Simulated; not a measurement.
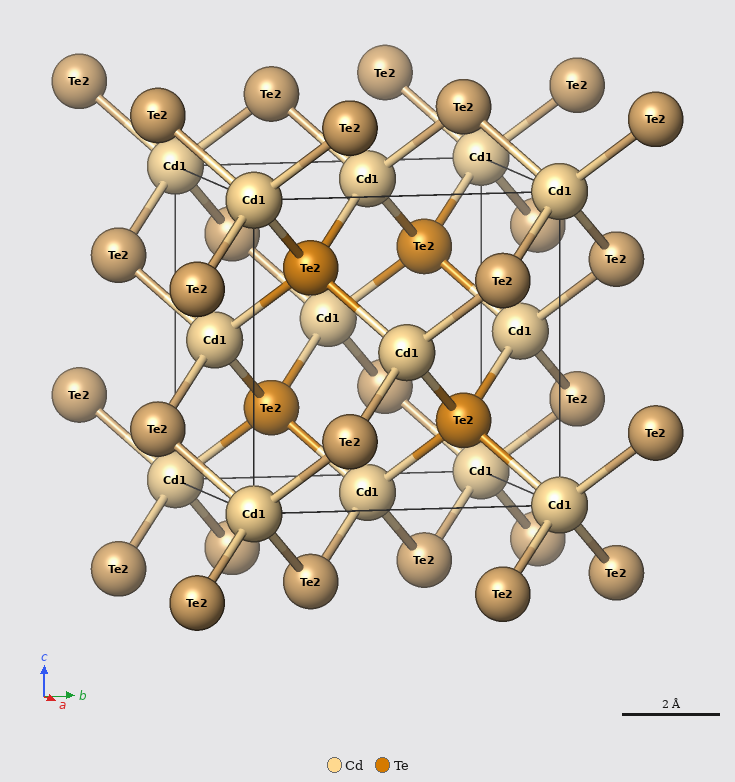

Fig. 1: The structure (ball-and-stick view of the cell 4 times as large as that of the calculation, set on its symmetry axes, seen slightly off an axis; neighbours outside the cell are drawn fainter; atoms are numbered from 1 in the order of the input).

# Single-point calculation of CdTe

- system: CdTe (2 atoms in the cell)
- method: DFT r2SCAN, scalar-relativistic, plane waves, PAW, no spin polarisation

The structure derives from a Materials Project entry. It belongs to a series of runs on one base structure; here: band edges sought over the zone. Figures and captions count atoms from 1; the log counts them from 0 in places.

### The program's output
```
Engine: dft, x86_64-unknown-linux-gnu
Pseudopotentials: kind: paw
Pseudopotential: Cd, paw, valence charge 20, recommended cutoff 500 eV (meta_gga), Cd.paw
Pseudopotential: Te, paw, valence charge 16, recommended cutoff 500 eV (meta_gga), Te.paw
Functional definition: r2SCAN
  parameter k0 = 0.174
  parameter k1 = 0.065
  parameter a1 = 4.9479
  exchange = r2scan_x(k0 = k0, k1 = k1, a1 = a1)
  correlation = r2scan_c
Crystal: 2 atoms, lattice volume = 70.501 Å³
Basis set: ecut = 500 eV, 1807 PW (Γ), exchange–correlation on 108×108×108 points (27 copies of the dense FFT grid, shifted against one another)
Bands: 22, of which v1, the nominal top of the filled ones, is band 18 counted from 1 (17 counted from 0)
Symmetry: 24 space group operations
Space group: F-43m (ITA 216), of the structure as read, at distance tolerance 4.1e-5 Å
k-points: 29 of 512 (time reversal used)
Non-local potential: Cd, projectors of the file, l = 0: 3, l = 1: 2, l = 2: 2, l = 3: 1
Non-local potential: Te, projectors of the file, l = 0: 2, l = 1: 2, l = 2: 2, l = 3: 2
PAW form: soft (Blöchl's): semilocal exchange-correlation on the pseudo side does not see the compensation charge
PAW frozen core: Cd, regenerated for the run's functional (the file was generated under x = pbe(κ = 0.804, μ = 0.2195149727645171), c = pbe(β = 0.06672455060314922))
PAW frozen core: Te, regenerated for the run's functional (the file was generated under x = pbe(κ = 0.804, μ = 0.2195149727645171), c = pbe(β = 0.06672455060314922))
PAW one-centre angular grid: Cd, 590 points (default); XC on 160 Gauss nodes
PAW one-centre angular grid: Te, 590 points (default); XC on 160 Gauss nodes
Initial density: superposition of atomic densities (neutral atoms: chi_scale 0, normalization atom), corrected by the library's trained network
Initial wavefunctions: pseudopotential atomic-orbital guess
Functional: x = r2scan, c = r2scan; τ floored in thin density (d = 2e-4 eV/Å³)
SCF iter   1: F=—  HF=-15264.133888 eV  |F-HF|=—  |Δ(HF+E_count)|=         —  Δρ=4.38e-3  dr2=8.47e-3  dr2_τ=1.07e-2  ethr=1.77e-3  ⟨swp⟩=6.2  Hψ=3066  notcnv=0
preconditioner: auto → none  [insulator: Δε(μ)=1.118 eV  Ē_g=11.925 eV  σ=0.010 eV  W_gap=1.00  n_scr=14 (ndim 8)  ℏωp=18.8 eV  f_vac=0.200  D(μ)=0.00/eV (n_scr^D=0)  ε∞_Penn≈3.5]
SCF iter   2: F=—  HF=-15264.139474 eV  |F-HF|=—  |Δ(HF+E_count)|=   5.59e-3  Δρ=2.22e-3  dr2=1.49e-3  dr2_τ=3.30e-4  ethr=2.35e-5  ⟨swp⟩=3.8  Hψ=1587  notcnv=0
SCF iter   3: F=—  HF=-15264.140070 eV  |F-HF|=—  |Δ(HF+E_count)|=   5.96e-4  Δρ=1.02e-3  dr2=3.56e-4  dr2_τ=4.39e-5  ethr=4.15e-6  ⟨swp⟩=2.0  Hψ=987  notcnv=0
SCF iter   4: F=—  HF=-15264.140252 eV  |F-HF|=—  |Δ(HF+E_count)|=   1.83e-4  Δρ=9.91e-5  dr2=5.63e-6  dr2_τ=3.67e-7  ethr=9.90e-7  ⟨swp⟩=2.0  Hψ=1276  notcnv=0
SCF iter   5: F=—  HF=-15264.140241 eV  |F-HF|=—  |Δ(HF+E_count)|=   1.09e-5  Δρ=2.68e-5  dr2=2.28e-7  dr2_τ=1.89e-8  ethr=1.56e-8  ⟨swp⟩=2.1  Hψ=1128  notcnv=0
SCF iter   6: F=-15264.140242 eV  HF=-15264.140242 eV  |F-HF|=5.59e-9  |Δ(HF+E_count)|=   2.02e-7  Δρ=5.73e-6  dr2=8.20e-9  dr2_τ=1.04e-9  ethr=2.78e-10  ⟨swp⟩=6.0  Hψ=2789  notcnv=0
SCF 1 converged in 6 iterations: F = -15264.140242 eV  dr2 = 8.20e-9
  greatest PAW one-centre occupation: 1.001 electrons in one spin orbital (limit 2), on the Cd atom at site 0 (counted from 0), in its partial waves of l = 1
```

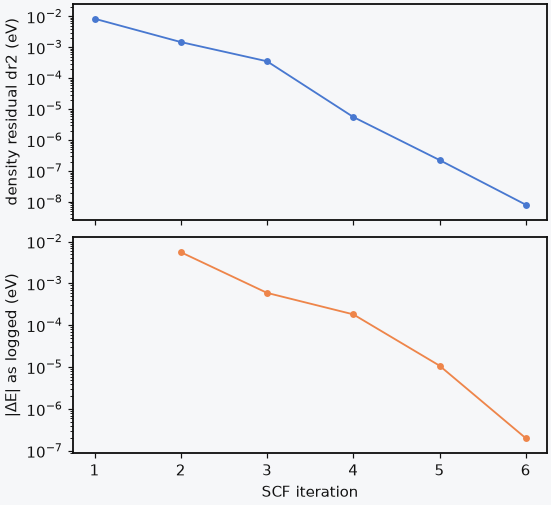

Fig. 2: Convergence of the self-consistent field: density residual dr2 and size of the energy change against the SCF iteration. The residual falls at every step.

```
NSCF: frozen V_eff on 16 k-points
NSCF: frozen V_eff on 16 k-points
NSCF: frozen V_eff on 7 k-points
NSCF: frozen V_eff on 2 k-points
NSCF: frozen V_eff on 2 k-points
NSCF: frozen V_eff on 2 k-points
NSCF: frozen V_eff on 2 k-points
NSCF: frozen V_eff on 2 k-points
NSCF: frozen V_eff on 2 k-points
NSCF: frozen V_eff on 3 k-points
SCF converged after 6 iterations
Free energy (F): -15264.140242 eV
Harris-Foulkes:  -15264.140242 eV  (|F-HF|=5.59e-9)
Internal energy: -15264.140242 eV  (E = F + TS)
E sigma→0 (E₀):  -15264.140242 eV
Fermi energy:    7.299780 eV
--- Per-component energies (eV) ---
  E_band       = -841.706042
  E_kinetic    = 685.243064
  E_local      = -5498.328036  (includes V_loc(G=0)·N_el)
  E_nonlocal   = -275.677172
  E_hartree    = 2766.797696
  E_xc         = -283.211156
  E_vxc        = -357.267195  (∫ρ·V_xc dr)
  E_paw        = -8793.011199  (= ΣΔE_a)
  E_vpaw       = -953.495092  (= ΣTr[D̂ρ^β])
  E_aug_tail   = -0.000032  (compensation charges beyond the density's cutoff)
  E_vtau       = 24.223359  (kinetic-family band-sum trace: ∫τ·v_τ [+ j·A + Jᵃ·Aᵃ] dr)
  E_ewald      = -3865.673492
  E_core_change = -0.279915  (= ΣΔE_core)
  E_smearing   = -0.000000  (= −TS)
  E_closure    = -0.000000  (closes the sum)
  Σ components = -15264.140242   (vs F -15264.140242, Δ=0.00e0)
--- Forces (eV/Å), atoms counted from 1 ---
  atom   1  Cd    -0.00000000    -0.00000000     0.00000000
  atom   2  Te     0.00000000    -0.00000000     0.00000000
  max |Σ_I F_I| component: 1.09e-16 eV/Å
--- Stress (GPa, compression-positive) ---
       -0.000848       0.000000      -0.000000
       -0.000000      -0.000848       0.000000
       -0.000000       0.000000      -0.000848
  P = ⅓ Tr σ = -0.0008 GPa (-0.008 kbar)
--- Band table (eV; the first three rows and the last of 29) ---
  k-point 0: bands = ["-98.1441", "-58.2962", "-58.2962", "-58.2962", "-29.9738", "-29.9738", "-29.9738", "-29.9638", "-29.9638", "-4.5986", "-1.7606", "-1.7606", "-1.7606", "-1.5080", "-1.5080", "6.7171", "6.7171", "6.7171", "7.8824", "11.7941", "11.7941", "11.7941"]
  k-point 1: bands = ["-98.1441", "-58.2962", "-58.2962", "-58.2962", "-29.9738", "-29.9738", "-29.9738", "-29.9637", "-29.9637", "-4.5432", "-1.7500", "-1.7500", "-1.7124", "-1.5087", "-1.5087", "5.5972", "6.5891", "6.5891", "8.6904", "11.7276", "12.0005", "12.0005"]
  k-point 2: bands = ["-98.1441", "-58.2963", "-58.2962", "-58.2962", "-29.9738", "-29.9737", "-29.9737", "-29.9637", "-29.9637", "-4.4098", "-1.7265", "-1.7265", "-1.5554", "-1.5080", "-1.5080", "4.1082", "6.3142", "6.3142", "9.0795", "12.3262", "12.3262", "12.4311"]
  k-point 28: bands = ["-98.1440", "-58.2963", "-58.2963", "-58.2963", "-29.9738", "-29.9737", "-29.9732", "-29.9637", "-29.9635", "-4.1151", "-1.6421", "-1.6359", "-1.5347", "-1.5066", "-0.9442", "2.6872", "4.4786", "4.6298", "11.2645", "11.6728", "12.7750", "13.4463"]
```

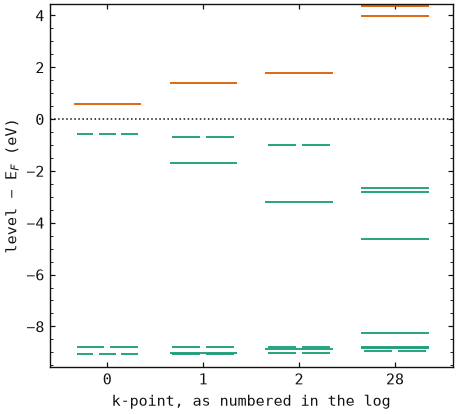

Fig. 3: Kohn–Sham levels near the Fermi level (dotted) at the few k-points that the log prints; levels within 0.02 eV of each other stand side by side. Among these points the highest filled and lowest empty levels are 1.17 eV apart, which is the gap on the mesh.

The run was set up as follows.

### The input
```yaml
crystal:
  lattice:
    - [0.0, 3.2788487484, 3.2788487484]
    - [3.2788487484, 0.0, 3.2788487484]
    - [3.2788487484, 3.2788487484, 0.0]
  atoms:
    - { symbol: Cd, position: [0.0, 0.0, 0.0] }
    - { symbol: Te, position: [0.75, 0.75, 0.75] }
basis:
  ecutwfc: 500
  xc_grid: 3
kpoints:
  mp_grid: { grid: [8, 8, 8] }
  band_path: { path: [VBM, CBM], npoints: 2 }
hamiltonian:
  xc: r2scan
scf:
  occupations: { method: gaussian, width: 0.01 }
output:
  forces: true
  stress: true
  eigenvalues: true
```

Command:
```bash
dft run input.yaml --threads 8 --pin off --max-ram 20480MiB --backend cpu --events-out ev --progress --plain --runs-dir out
```

### Results in brief

```json
{"quantity": "outcome", "value": "converged"}
{"quantity": "space group (tolerance 0.01 Å)", "value": "F-43m (216)"}
{"quantity": "electrons treated", "value": "36"}
{"quantity": "free energy", "value": "−15264.1402 eV"}
{"quantity": "Fermi energy", "value": "7.300 eV"}
{"quantity": "gap on the k-point mesh", "value": "1.17 eV"}
{"quantity": "gap on the band path", "value": "1.17 eV"}
{"quantity": "pressure", "value": "0.00 GPa"}
{"quantity": "largest force (length of the vector)", "value": "under 0.001 eV/Å"}
{"quantity": "hardware", "value": "8 threads of Intel Xeon @ 2.50GHz (Skylake/Cascade Lake), 64 GiB of memory available, shared host"}
{"quantity": "wall time", "value": "2.7 s (CPU time 15 s)"}
{"quantity": "peak memory", "value": "0.62 GiB"}
```
